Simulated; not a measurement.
# BAs+ (quartet): PBE, BLYP, r2SCAN, B97M-V, PBE0, B3LYP, wB97M-V, B2PLYP over vertical gaps between states, def2-QZVPP

How well do these functionals follow the top wave-function level for BAs+ (quartet) over vertical gaps between states?

The runs use an electronic-structure code, Gaussian basis; def2-QZVPP, all electrons in the functionals, frozen cores in the correlation of double hybrids and RPA.

Plan: PBE, BLYP, r2SCAN, B97M-V, PBE0, B3LYP, wB97M-V, B2PLYP, at charge 1, quartet; charge 1, doublet; charge 1, sextet.

6 further runs of the same task are left out: 6 set aside as unsound or not needed.

## (1) The system

The geometry is a PBE0/def2-TZVP stationary point (not a proven minimum). No spin-orbit coupling is included. The filled d shell of As may be among the frozen orbitals whatever the setting's name suggests; the logs give the count.

2 atoms, charge 1, spin multiplicity 4.

Atoms are counted from 1 here; the program's logs count them from 0.

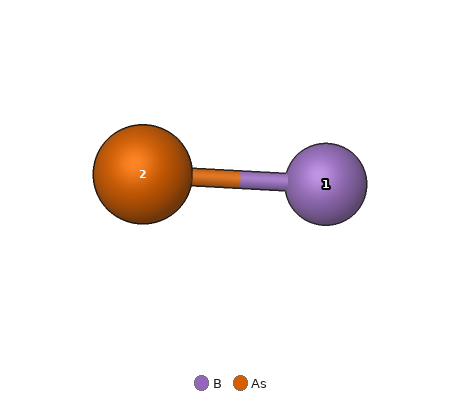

The geometry (boron purple, arsenic orange); atoms are numbered from 1 in the order of the file.

No dispersion term is added; B97M-V, wB97M-V hold VV10 nonlocal correlation. B3LYP takes the VWN-RPA correlation.

The geometry shown and the zero of energy belong to the point charge 1, quartet. The yardstick, RCCSD(T), and other wave-function levels (R restricted, U unrestricted, valence and pair active spaces) come from earlier runs.

## (2) PBE, charge 1, quartet

Input file in.yaml:

```yaml
crystal:
  periodic: [false, false, false]
  atoms:
    - {symbol: B, position_ang: [0.000000, 0.000000, 0.000000]}
    - {symbol: As, position_ang: [0.000000, 0.000000, 1.967500]}
basis:
  gaussian: {orbitals: "def2-QZVPP.json"}
total_charge: 1
magnetization: {spin_polarized: true, initial_magnetization: 3}
hamiltonian: {xc: {name: PBE}}
output: {orbitals: {seedname: orbitals}}
```

The run is started by

```bash
> dft run in.yaml --threads 1 --pin off --events-out ev --progress --plain --max-ram 2393MiB
```

Standard output:

```text
Functional definition: PBE
  name "PBE"
  cite "Perdew, Burke & Ernzerhof, Phys. Rev. Lett. 77, 3865 (1996) doi:10.1103/PhysRevLett.77.3865"
  parent pbe
  parameter kappa = 0.804
  parameter beta = 0.06672455060314922
  exchange = pbe_x(kappa = kappa, mu = beta*pi^2/3)
  correlation = pbe_c(beta = beta)
680 factors; their error is unknown
mean field evaluation 1: about -61494.1185 eV, gradient 1.7e1 eV
mean field evaluation 2: about -61491.5862 eV, gradient 2.5e1 eV
mean field evaluation 4: about -61495.8645 eV, gradient 2.7e0 eV
mean field evaluation 8: about -61495.8847 eV, gradient 1.0e-1 eV
mean field -61495.88476968 eV, -2259.9320818779 hartree, gradient 4.0e-5 eV, S^2 3.751889; 0 other end points of the search recorded, 0 dependent functions left out
reference -61495.88481120 eV, -2259.9320834036 hartree; 20, 17 occupied and 126, 129 virtual orbitals, 680 factors
Total energy: -61495.88481120 eV, -2259.9320834036 hartree
```

It took 2.5 s on 1 thread of Arm Neoverse V2, shared host.

From the report: ⟨S²⟩ of the determinant 3.752 (pure quartet: 3.75).

## (3) PBE, charge 1, doublet

Changes to in.yaml since step 2:

```diff
@@ -8,3 +8,3 @@
 total_charge: 1
-magnetization: {spin_polarized: true, initial_magnetization: 3}
+magnetization: {spin_polarized: true, initial_magnetization: 1}
 hamiltonian: {xc: {name: PBE}}
```

Launched as before.

Standard output:

```text
Functional definition: PBE
  name "PBE"
  cite "Perdew, Burke & Ernzerhof, Phys. Rev. Lett. 77, 3865 (1996) doi:10.1103/PhysRevLett.77.3865"
  parent pbe
  parameter kappa = 0.804
  parameter beta = 0.06672455060314922
  exchange = pbe_x(kappa = kappa, mu = beta*pi^2/3)
  correlation = pbe_c(beta = beta)
680 factors; their error is unknown
mean field evaluation 1: about -61492.3597 eV, gradient 2.0e1 eV
mean field evaluation 2: about -61488.4841 eV, gradient 2.7e1 eV
mean field evaluation 4: about -61494.7338 eV, gradient 3.4e0 eV
mean field evaluation 8: about -61494.7338 eV, gradient 3.4e0 eV
mean field evaluation 16: about -61495.5426 eV, gradient 9.7e-2 eV
mean field evaluation 32: about -61495.5432 eV, gradient 1.3e-2 eV
mean field evaluation 64: about -61495.2710 eV, gradient 3.4e0 eV
mean field -61495.54318139 eV, -2259.9195287398 hartree, gradient 1.3e-5 eV, S^2 1.758640; 6 other end points of the search recorded, 0 dependent functions left out
reference -61495.54322010 eV, -2259.9195301624 hartree; 19, 18 occupied and 127, 128 virtual orbitals, 680 factors
Total energy: -61495.54322010 eV, -2259.9195301624 hartree
```

Run time: 17 s. Hardware: 1 thread of Arm Neoverse V2, shared host; peak memory 0.25 GiB.

From the report: ⟨S²⟩ of the determinant 1.759 (pure doublet: 0.75). The determinant is far from a pure spin state, so its energy mixes those of several spin states (harmless only where they are near-degenerate, as at dissociation).

From charge 1, quartet: +7.9 kcal/mol.

## (4) PBE, charge 1, sextet

Changes to in.yaml since step 3:

```diff
@@ -8,3 +8,3 @@
 total_charge: 1
-magnetization: {spin_polarized: true, initial_magnetization: 1}
+magnetization: {spin_polarized: true, initial_magnetization: 5}
 hamiltonian: {xc: {name: PBE}}
```

Launched as before.

Standard output:

```text
Functional definition: PBE
  name "PBE"
  cite "Perdew, Burke & Ernzerhof, Phys. Rev. Lett. 77, 3865 (1996) doi:10.1103/PhysRevLett.77.3865"
  parent pbe
  parameter kappa = 0.804
  parameter beta = 0.06672455060314922
  exchange = pbe_x(kappa = kappa, mu = beta*pi^2/3)
  correlation = pbe_c(beta = beta)
680 factors; their error is unknown
mean field evaluation 1: about -61488.3563 eV, gradient 2.1e1 eV
mean field evaluation 2: about -61484.4893 eV, gradient 3.4e1 eV
mean field evaluation 4: about -61490.8423 eV, gradient 2.0e0 eV
mean field evaluation 8: about -61490.8447 eV, gradient 1.0e-2 eV
mean field evaluation 16: about -61490.8106 eV, gradient 2.5e0 eV
mean field -61490.84472984 eV, -2259.7468638299 hartree, gradient 2.4e-5 eV, S^2 8.751259; 1 other end points of the search recorded, 0 dependent functions left out
reference -61490.84477477 eV, -2259.7468654811 hartree; 21, 16 occupied and 125, 130 virtual orbitals, 680 factors
Total energy: -61490.84477477 eV, -2259.7468654811 hartree
```

Wall time 3.6 s (1 thread of Arm Neoverse V2, shared host).

From the report: ⟨S²⟩ of the determinant 8.751 (pure sextet: 8.75).

From charge 1, quartet: +116.2 kcal/mol.

## (5) BLYP, charge 1, quartet

Changes to in.yaml since step 4:

```diff
@@ -8,4 +8,3 @@
 total_charge: 1
-magnetization: {spin_polarized: true, initial_magnetization: 5}
-hamiltonian: {xc: {name: PBE}}
-output: {orbitals: {seedname: orbitals}}
+magnetization: {spin_polarized: true, initial_magnetization: 3}
+hamiltonian: {xc: {name: BLYP}}
```

Launched as before.

Standard output:

```text
Functional definition: BLYP
  name "BLYP"
  cite "Becke, Phys. Rev. A 38, 3098 (1988) doi:10.1103/PhysRevA.38.3098"
  cite "Lee, Yang & Parr, Phys. Rev. B 37, 785 (1988) doi:10.1103/PhysRevB.37.785"
  parameter beta = 0.0042
  parameter a = 0.04918
  parameter b = 0.132
  parameter c = 0.2533
  parameter d = 0.349
  exchange = b88_x(beta = beta)
  correlation = lyp_c(a = a, b = b, c = c, d = d)
680 factors; their error is unknown
mean field evaluation 1: about -61505.5153 eV, gradient 1.8e1 eV
mean field evaluation 2: about -61502.6020 eV, gradient 2.7e1 eV
mean field evaluation 4: about -61507.4428 eV, gradient 2.8e0 eV
mean field evaluation 8: about -61507.4673 eV, gradient 1.1e-1 eV
mean field -61507.46731303 eV, -2260.3577324950 hartree, gradient 1.8e-5 eV, S^2 3.751546; 0 other end points of the search recorded, 0 dependent functions left out
reference -61507.46757479 eV, -2260.3577421147 hartree; 20, 17 occupied and 126, 129 virtual orbitals, 680 factors
Total energy: -61507.46757479 eV, -2260.3577421147 hartree
```

Wall time 3.1 s (1 thread of Arm Neoverse V2, shared host).

From the report: ⟨S²⟩ of the determinant 3.752 (pure quartet: 3.75).

## (6) BLYP, charge 1, doublet

Changes to in.yaml since step 5:

```diff
@@ -8,3 +8,3 @@
 total_charge: 1
-magnetization: {spin_polarized: true, initial_magnetization: 3}
+magnetization: {spin_polarized: true, initial_magnetization: 1}
 hamiltonian: {xc: {name: BLYP}}
```

The command is unchanged.

Standard output, cut to the lines that bear on the results:

```text
Functional definition: BLYP
  name "BLYP"
  cite "Becke, Phys. Rev. A 38, 3098 (1988) doi:10.1103/PhysRevA.38.3098"
  cite "Lee, Yang & Parr, Phys. Rev. B 37, 785 (1988) doi:10.1103/PhysRevB.37.785"
[...]
680 factors; their error is unknown
[...]
mean field -61507.19318324 eV, -2260.3476584111 hartree, gradient 7.4e-6 eV, S^2 1.756514; 10 other end points of the search recorded, 0 dependent functions left out
reference -61507.19344207 eV, -2260.3476679230 hartree; 19, 18 occupied and 127, 128 virtual orbitals, 680 factors
Total energy: -61507.19344207 eV, -2260.3476679230 hartree
```

Wall time 29 s (1 thread of Arm Neoverse V2, shared host); peak memory 0.28 GiB.

From the report: ⟨S²⟩ of the determinant 1.757 (pure doublet: 0.75). The determinant is far from a pure spin state, so its energy mixes those of several spin states (harmless only where they are near-degenerate, as at dissociation).

From charge 1, quartet: +6.3 kcal/mol.

## (7) BLYP, charge 1, sextet

Changes to in.yaml since step 6:

```diff
@@ -8,3 +8,3 @@
 total_charge: 1
-magnetization: {spin_polarized: true, initial_magnetization: 1}
+magnetization: {spin_polarized: true, initial_magnetization: 5}
 hamiltonian: {xc: {name: BLYP}}
```

Same command.

Standard output:

```text
Functional definition: BLYP
  name "BLYP"
  cite "Becke, Phys. Rev. A 38, 3098 (1988) doi:10.1103/PhysRevA.38.3098"
  cite "Lee, Yang & Parr, Phys. Rev. B 37, 785 (1988) doi:10.1103/PhysRevB.37.785"
  parameter beta = 0.0042
  parameter a = 0.04918
  parameter b = 0.132
  parameter c = 0.2533
  parameter d = 0.349
  exchange = b88_x(beta = beta)
  correlation = lyp_c(a = a, b = b, c = c, d = d)
680 factors; their error is unknown
mean field evaluation 1: about -61499.3781 eV, gradient 2.2e1 eV
mean field evaluation 2: about -61495.1936 eV, gradient 3.5e1 eV
mean field evaluation 4: about -61502.0793 eV, gradient 2.0e0 eV
mean field evaluation 8: about -61502.0837 eV, gradient 7.9e-3 eV
mean field evaluation 16: about -61502.0295 eV, gradient 3.0e0 eV
mean field -61502.08370294 eV, -2260.1598884735 hartree, gradient 1.6e-5 eV, S^2 8.750989; 1 other end points of the search recorded, 0 dependent functions left out
reference -61502.08396870 eV, -2260.1598982400 hartree; 21, 16 occupied and 125, 130 virtual orbitals, 680 factors
Total energy: -61502.08396870 eV, -2260.1598982400 hartree
```

It took 4.2 s on 1 thread of Arm Neoverse V2, shared host.

From the report: ⟨S²⟩ of the determinant 8.751 (pure sextet: 8.75).

From charge 1, quartet: +124.1 kcal/mol.

## (8) r2SCAN, charge 1, quartet

Changes to in.yaml since step 7:

```diff
@@ -8,3 +8,3 @@
 total_charge: 1
-magnetization: {spin_polarized: true, initial_magnetization: 5}
-hamiltonian: {xc: {name: BLYP}}
+magnetization: {spin_polarized: true, initial_magnetization: 3}
+hamiltonian: {xc: {name: r2SCAN}}
```

Launched as before.

Standard output:

```text
Functional definition: r2SCAN
  name "r2SCAN"
  cite "Furness, Kaplan, Ning, Perdew & Sun, J. Phys. Chem. Lett. 11, 8208 (2020) doi:10.1021/acs.jpclett.0c02405"
  cite "Furness, Kaplan, Ning, Perdew & Sun, J. Phys. Chem. Lett. 11, 9248 (2020) doi:10.1021/acs.jpclett.0c03077"
  parent r2scan
  parameter k0 = 0.174
  parameter k1 = 0.065
  parameter a1 = 4.9479
  exchange = r2scan_x(k0 = k0, k1 = k1, a1 = a1)
  correlation = r2scan_c
680 factors; their error is unknown
mean field evaluation 1: about -61504.1058 eV, gradient 1.5e1 eV
mean field evaluation 2: about -61503.5116 eV, gradient 1.8e1 eV
mean field evaluation 4: about -61505.3074 eV, gradient 2.9e0 eV
mean field evaluation 8: about -61505.3411 eV, gradient 1.1e-1 eV
mean field evaluation 16: about -61505.3412 eV, gradient 2.5e-5 eV
mean field -61505.34116860 eV, -2260.2795981284 hartree, gradient 2.5e-5 eV, S^2 3.754255; 0 other end points of the search recorded, 0 dependent functions left out
reference -61505.34118335 eV, -2260.2795986706 hartree; 20, 17 occupied and 126, 129 virtual orbitals, 680 factors
Total energy: -61505.34118335 eV, -2260.2795986706 hartree
```

Run time: 6.5 s. Hardware: 1 thread of Arm Neoverse V2, shared host.

From the report: ⟨S²⟩ of the determinant 3.754 (pure quartet: 3.75).

## (9) r2SCAN, charge 1, doublet

Changes to in.yaml since step 8:

```diff
@@ -8,3 +8,3 @@
 total_charge: 1
-magnetization: {spin_polarized: true, initial_magnetization: 3}
+magnetization: {spin_polarized: true, initial_magnetization: 1}
 hamiltonian: {xc: {name: r2SCAN}}
```

The command is unchanged.

Standard output, cut to the lines that bear on the results:

```text
Functional definition: r2SCAN
  name "r2SCAN"
  cite "Furness, Kaplan, Ning, Perdew & Sun, J. Phys. Chem. Lett. 11, 8208 (2020) doi:10.1021/acs.jpclett.0c02405"
  cite "Furness, Kaplan, Ning, Perdew & Sun, J. Phys. Chem. Lett. 11, 9248 (2020) doi:10.1021/acs.jpclett.0c03077"
  parent r2scan
[...]
680 factors; their error is unknown
[...]
mean field -61505.02271147 eV, -2260.2678950447 hartree, gradient 2.0e-5 eV, S^2 1.769285; 7 other end points of the search recorded, 0 dependent functions left out
reference -61505.02272597 eV, -2260.2678955777 hartree; 19, 18 occupied and 127, 128 virtual orbitals, 680 factors
Total energy: -61505.02272597 eV, -2260.2678955777 hartree
```

Run time: 47 s. Hardware: 1 thread of Arm Neoverse V2, shared host; peak memory 0.3 GiB.

From the report: ⟨S²⟩ of the determinant 1.769 (pure doublet: 0.75). The determinant is far from a pure spin state, so its energy mixes those of several spin states (harmless only where they are near-degenerate, as at dissociation).

From charge 1, quartet: +7.3 kcal/mol.

## (10) r2SCAN, charge 1, sextet

Changes to in.yaml since step 9:

```diff
@@ -8,3 +8,3 @@
 total_charge: 1
-magnetization: {spin_polarized: true, initial_magnetization: 1}
+magnetization: {spin_polarized: true, initial_magnetization: 5}
 hamiltonian: {xc: {name: r2SCAN}}
```

Same command.

Standard output:

```text
Functional definition: r2SCAN
  name "r2SCAN"
  cite "Furness, Kaplan, Ning, Perdew & Sun, J. Phys. Chem. Lett. 11, 8208 (2020) doi:10.1021/acs.jpclett.0c02405"
  cite "Furness, Kaplan, Ning, Perdew & Sun, J. Phys. Chem. Lett. 11, 9248 (2020) doi:10.1021/acs.jpclett.0c03077"
  parent r2scan
  parameter k0 = 0.174
  parameter k1 = 0.065
  parameter a1 = 4.9479
  exchange = r2scan_x(k0 = k0, k1 = k1, a1 = a1)
  correlation = r2scan_c
680 factors; their error is unknown
mean field evaluation 1: about -61498.8515 eV, gradient 1.8e1 eV
mean field evaluation 2: about -61497.2648 eV, gradient 2.6e1 eV
mean field evaluation 4: about -61500.6416 eV, gradient 1.9e0 eV
mean field evaluation 8: about -61500.6398 eV, gradient 2.1e-2 eV
mean field evaluation 16: about -61500.6398 eV, gradient 1.7e-5 eV
mean field -61500.63978406 eV, -2260.1068254333 hartree, gradient 1.7e-5 eV, S^2 8.752675; 3 other end points of the search recorded, 0 dependent functions left out
reference -61500.63980031 eV, -2260.1068260304 hartree; 21, 16 occupied and 125, 130 virtual orbitals, 680 factors
Total energy: -61500.63980031 eV, -2260.1068260304 hartree
```

Wall time 9.5 s (1 thread of Arm Neoverse V2, shared host).

From the report: ⟨S²⟩ of the determinant 8.753 (pure sextet: 8.75).

From charge 1, quartet: +108.4 kcal/mol.

## (11) B97M-V, charge 1, quartet

Changes to in.yaml since step 10:

```diff
@@ -8,3 +8,3 @@
 total_charge: 1
-magnetization: {spin_polarized: true, initial_magnetization: 5}
-hamiltonian: {xc: {name: r2SCAN}}
+magnetization: {spin_polarized: true, initial_magnetization: 3}
+hamiltonian: {xc: {name: B97M-V}}
```

The command is unchanged.

Standard output, cut to the lines that bear on the results:

```text
Functional definition: B97M-V
  name "B97M-V"
  cite "Mardirossian & Head-Gordon, J. Chem. Phys. 142, 074111 (2015) doi:10.1063/1.4907719"
  cite "Becke, J. Chem. Phys. 107, 8554 (1997) doi:10.1063/1.475007"
  cite "Vydrov & Van Voorhis, J. Chem. Phys. 133, 244103 (2010) doi:10.1063/1.3521275"
  # Of w^i u^j: cxij and so on, Table III.
[...]
  gx(w, u) = cx00 + cx01*u + cx02*u^2 + (cx10 + cx11*u)*w
  gss(w, u) = css00 + css02*u^2 + css10*w + (css32*w^3 + css42*w^4)*u^2
  gos(w, u) = cos00 + cos01*u + cos03*u^3 + cos10*w + cos32*w^3*u^2
[...]
      + integral(e_c_pw_mod_opposite_spin*gos(b97_w_opposite, b97_u_opposite)) + vv10(b, c)
680 factors; their error is unknown
[...]
mean field -61495.01181250 eV, -2259.9000012931 hartree, gradient 1.0e-5 eV, S^2 3.753020; 0 other end points of the search recorded, 0 dependent functions left out
reference -61495.01186976 eV, -2259.9000033975 hartree; 20, 17 occupied and 126, 129 virtual orbitals, 680 factors
Total energy: -61495.01186976 eV, -2259.9000033975 hartree
```

Run time: 10 s. Hardware: 1 thread of Arm Neoverse V2, shared host.

From the report: ⟨S²⟩ of the determinant 3.753 (pure quartet: 3.75).

## (12) B97M-V, charge 1, doublet

Changes to in.yaml since step 11:

```diff
@@ -8,3 +8,3 @@
 total_charge: 1
-magnetization: {spin_polarized: true, initial_magnetization: 3}
+magnetization: {spin_polarized: true, initial_magnetization: 1}
 hamiltonian: {xc: {name: B97M-V}}
```

Same command.

Standard output, cut to the lines that bear on the results:

```text
Functional definition: B97M-V
  name "B97M-V"
  cite "Mardirossian & Head-Gordon, J. Chem. Phys. 142, 074111 (2015) doi:10.1063/1.4907719"
  cite "Becke, J. Chem. Phys. 107, 8554 (1997) doi:10.1063/1.475007"
  cite "Vydrov & Van Voorhis, J. Chem. Phys. 133, 244103 (2010) doi:10.1063/1.3521275"
  # Of w^i u^j: cxij and so on, Table III.
[...]
  gx(w, u) = cx00 + cx01*u + cx02*u^2 + (cx10 + cx11*u)*w
  gss(w, u) = css00 + css02*u^2 + css10*w + (css32*w^3 + css42*w^4)*u^2
  gos(w, u) = cos00 + cos01*u + cos03*u^3 + cos10*w + cos32*w^3*u^2
[...]
      + integral(e_c_pw_mod_opposite_spin*gos(b97_w_opposite, b97_u_opposite)) + vv10(b, c)
680 factors; their error is unknown
[...]
mean field -61494.57899537 eV, -2259.8840955570 hartree, gradient 1.9e-5 eV, S^2 1.762933; 6 other end points of the search recorded, 0 dependent functions left out
reference -61494.57904950 eV, -2259.8840975462 hartree; 19, 18 occupied and 127, 128 virtual orbitals, 680 factors
Total energy: -61494.57904950 eV, -2259.8840975462 hartree
```

Run time: 59 s. Hardware: 1 thread of Arm Neoverse V2, shared host; peak memory 0.34 GiB.

From the report: ⟨S²⟩ of the determinant 1.763 (pure doublet: 0.75). The determinant is far from a pure spin state, so its energy mixes those of several spin states (harmless only where they are near-degenerate, as at dissociation).

From charge 1, quartet: +10.0 kcal/mol.

## (13) B97M-V, charge 1, sextet

Changes to in.yaml since step 12:

```diff
@@ -8,3 +8,3 @@
 total_charge: 1
-magnetization: {spin_polarized: true, initial_magnetization: 1}
+magnetization: {spin_polarized: true, initial_magnetization: 5}
 hamiltonian: {xc: {name: B97M-V}}
```

Same command.

Standard output, cut to the lines that bear on the results:

```text
Functional definition: B97M-V
  name "B97M-V"
  cite "Mardirossian & Head-Gordon, J. Chem. Phys. 142, 074111 (2015) doi:10.1063/1.4907719"
  cite "Becke, J. Chem. Phys. 107, 8554 (1997) doi:10.1063/1.475007"
  cite "Vydrov & Van Voorhis, J. Chem. Phys. 133, 244103 (2010) doi:10.1063/1.3521275"
  # Of w^i u^j: cxij and so on, Table III.
[...]
  gx(w, u) = cx00 + cx01*u + cx02*u^2 + (cx10 + cx11*u)*w
  gss(w, u) = css00 + css02*u^2 + css10*w + (css32*w^3 + css42*w^4)*u^2
  gos(w, u) = cos00 + cos01*u + cos03*u^3 + cos10*w + cos32*w^3*u^2
[...]
      + integral(e_c_pw_mod_opposite_spin*gos(b97_w_opposite, b97_u_opposite)) + vv10(b, c)
680 factors; their error is unknown
[...]
mean field -61489.88648592 eV, -2259.7116490157 hartree, gradient 4.7e-5 eV, S^2 8.751842; 1 other end points of the search recorded, 0 dependent functions left out
reference -61489.88654857 eV, -2259.7116513180 hartree; 21, 16 occupied and 125, 130 virtual orbitals, 680 factors
Total energy: -61489.88654857 eV, -2259.7116513180 hartree
```

It took 15 s on 1 thread of Arm Neoverse V2, shared host; peak memory 0.28 GiB.

From the report: ⟨S²⟩ of the determinant 8.752 (pure sextet: 8.75).

From charge 1, quartet: +118.2 kcal/mol.

## (14) PBE0, charge 1, quartet

Changes to in.yaml since step 13:

```diff
@@ -8,3 +8,4 @@
 total_charge: 1
-magnetization: {spin_polarized: true, initial_magnetization: 5}
-hamiltonian: {xc: {name: B97M-V}}
+magnetization: {spin_polarized: true, initial_magnetization: 3}
+hamiltonian: {xc: {name: PBE0}}
+output: {orbitals: {seedname: orbitals}}
```

Same command.

Standard output:

```text
Functional definition: PBE0
  name "PBE0"
  cite "Adamo & Barone, J. Chem. Phys. 110, 6158 (1999) doi:10.1063/1.478522"
  cite "Perdew, Burke & Ernzerhof, Phys. Rev. Lett. 77, 3865 (1996) doi:10.1103/PhysRevLett.77.3865"
  parent pbe
  parameter a = 0.25
  parameter kappa = 0.804
  parameter beta = 0.06672455060314922
  exchange = (1 - a)*pbe_x(kappa = kappa, mu = beta*pi^2/3) + a*exact_x
  correlation = pbe_c(beta = beta)
749 factors; their error is unknown
mean field evaluation 1: about -61496.6412 eV, gradient 1.2e1 eV
mean field evaluation 2: about -61496.9818 eV, gradient 1.1e1 eV
mean field evaluation 4: about -61497.4625 eV, gradient 2.0e0 eV
mean field evaluation 8: about -61497.4849 eV, gradient 3.6e-2 eV
mean field evaluation 16: about -61497.6249 eV, gradient 1.4e-5 eV
mean field -61497.62486637 eV, -2259.9960292516 hartree, gradient 1.4e-5 eV, S^2 3.753395; 0 other end points of the search recorded, 0 dependent functions left out
reference -61497.62489753 eV, -2259.9960303971 hartree; 20, 17 occupied and 126, 129 virtual orbitals, 749 factors
Total energy: -61497.62489753 eV, -2259.9960303971 hartree
```

Run time: 3.8 s. Hardware: 1 thread of Arm Neoverse V2, shared host; peak memory 0.26 GiB.

From the report: ⟨S²⟩ of the determinant 3.753 (pure quartet: 3.75).

[end of part 1 of 2]
